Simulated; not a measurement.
## Single-point calculation, with input and output: C$_{6}$H$_{8}$

System: C$_{6}$H$_{8}$, SMILES CC=C=C=CC.
Method: RKS PBE0-D4/def2-TZVPP.

The geometry comes from this level: PBE0-D4/def2-TZVP.

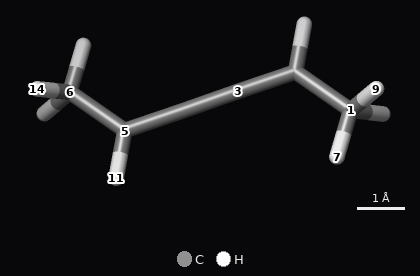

Figure 1. The input geometry (stick view, seen at a tilt; atoms are numbered from 1 in the order of the input).

**Input file**
```yaml
crystal:
  periodic: [false, false, false]
  atoms:
    - {symbol: C, position_ang: [0.644842, -2.952805, 0.412420]}
    - {symbol: C, position_ang: [1.112216, -1.596375, -0.000272]}
    - {symbol: C, position_ang: [0.366025, -0.515241, 0.001876]}
    - {symbol: C, position_ang: [-0.363429, 0.517031, 0.006656]}
    - {symbol: C, position_ang: [-1.110927, 1.597270, 0.004568]}
    - {symbol: C, position_ang: [-0.645486, 2.952391, -0.414505]}
    - {symbol: H, position_ang: [-0.399262, -2.935409, 0.723686]}
    - {symbol: H, position_ang: [0.751278, -3.665855, -0.411564]}
    - {symbol: H, position_ang: [1.249712, -3.335264, 1.240940]}
    - {symbol: H, position_ang: [2.147035, -1.507208, -0.326984]}
    - {symbol: H, position_ang: [-2.146517, 1.507536, 0.328671]}
    - {symbol: H, position_ang: [-1.244736, 3.325584, -1.251360]}
    - {symbol: H, position_ang: [0.401270, 2.936766, -0.716809]}
    - {symbol: H, position_ang: [-0.762024, 3.671588, 0.402654]}
basis:
  gaussian: {orbitals: def2-TZVPP}
hamiltonian: {xc: pbe0, dispersion: d4}
output: {orbitals: {seedname: orbitals}}
```

Run on 4 threads of Arm Neoverse V1, 23 GiB of memory available, shared host.

Command:
```bash
dft run in.yaml --threads 4 --pin off --events-out ev --progress --plain --max-ram 10444MiB
```

**What the program printed**
```
Functional definition: PBE0
  name "PBE0"
  cite "Adamo & Barone, J. Chem. Phys. 110, 6158 (1999) doi:10.1063/1.478522"
  cite "Perdew, Burke & Ernzerhof, Phys. Rev. Lett. 77, 3865 (1996) doi:10.1103/PhysRevLett.77.3865"
  parent pbe
  parameter a = 0.25
  parameter kappa = 0.804
  parameter beta = 0.06672455060314922
  exchange = (1 - a)*pbe_x(kappa = kappa, mu = beta*pi^2/3) + a*exact_x
  correlation = pbe_c(beta = beta)
1552 factors; their error is unknown
mean field evaluation 1: about -6334.1080 eV, gradient 6.6e1 eV
mean field evaluation 2: about -6334.2643 eV, gradient 6.3e1 eV
mean field evaluation 4: about -6344.5578 eV, gradient 1.1e0 eV
mean field evaluation 8: about -6344.5596 eV, gradient 4.6e-2 eV
mean field evaluation 16: about -6344.5565 eV, gradient 3.6e-5 eV
mean field -6344.55645865 eV, -233.1581493607 hartree, gradient 3.6e-5 eV, S^2 0.000000; 0 other end points of the search recorded, 0 dependent functions left out
reference -6344.55649696 eV, -233.1581507683 hartree; 22, 22 occupied and 276, 276 virtual orbitals, 1552 factors
Total energy: -6344.76274613 eV, -233.1657302857 hartree
```

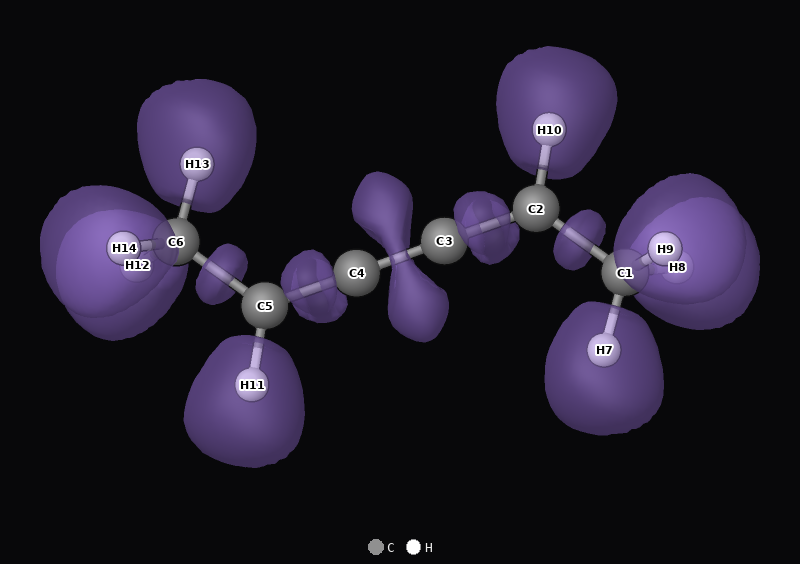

Figure 2. Isosurface of the electron localisation function at 0.8 (purple), seen face on. Core shells and regions of very low density are left out. The ELF exceeds this value in five regions between bonded C–C atoms (shared pairs) and eight regions around hydrogen nuclei. Along the contacts the grid gives the following. C–C (1.26 Å): the ELF peaks at about 0.90 between the atoms (a multiple bond by its length, whose ELF region spreads away from the axis).

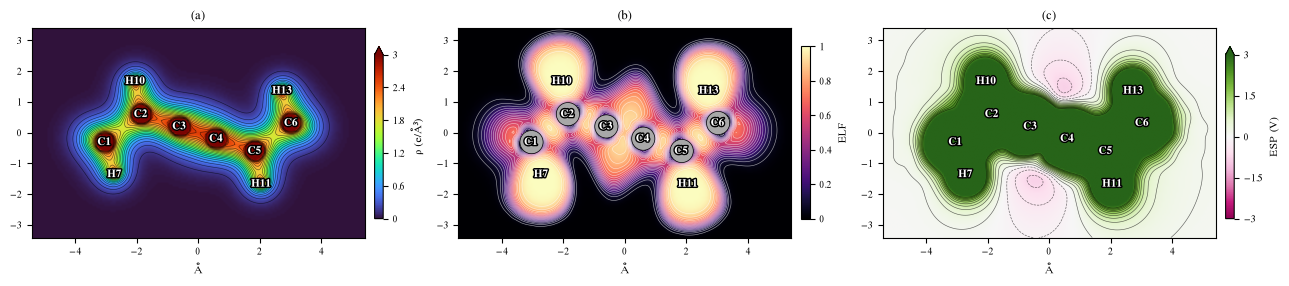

Figure 3. (a) electron density; (b) ELF; (c) molecular electrostatic potential on the plane of atoms C3, C2 and H10. Grey discs, where drawn, cover atomic cores. The section cuts through C and H sites. C–C (1.26 Å): ρ is about 2.5 e/Å³ halfway; the ELF peaks at about 0.90 between the atoms; a double or triple bond. C–C (1.31 Å): ρ is about 2.4 e/Å³ halfway; the ELF peaks at about 0.90 between the atoms (a double or triple bond).

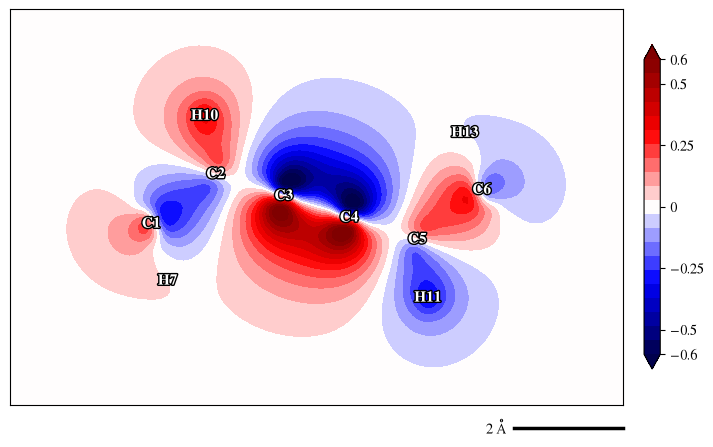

Figure 4. The HOMO−1 on the plane of atoms C3, C2 and H10 (values in Å⁻³ᐟ²; the overall sign is arbitrary). Its energy is −7.20 eV.

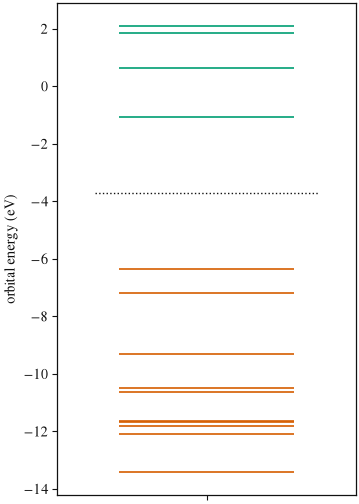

Figure 5. Orbital energies near the frontier; the dotted line parts filled from empty levels, and levels within 0.02 eV of each other stand side by side. Highest filled −6.35 eV, lowest empty −1.07 eV, 5.28 eV apart.

**Key numbers**

```json
{"quantity": "outcome", "value": "converged"}
{"quantity": "total energy", "value": "−6344.7627 eV"}
{"quantity": "mean-field energy", "value": "−6344.5565 eV"}
{"quantity": "dispersion energy", "value": "−0.2062 eV"}
{"quantity": "SCF solution under orbital rotations", "value": "stable"}
{"quantity": "HOMO", "value": "−6.35 eV"}
{"quantity": "LUMO", "value": "−1.07 eV"}
{"quantity": "wall time", "value": "3.5 s (CPU time 13 s)"}
{"quantity": "peak memory", "value": "0.69 GiB"}
```
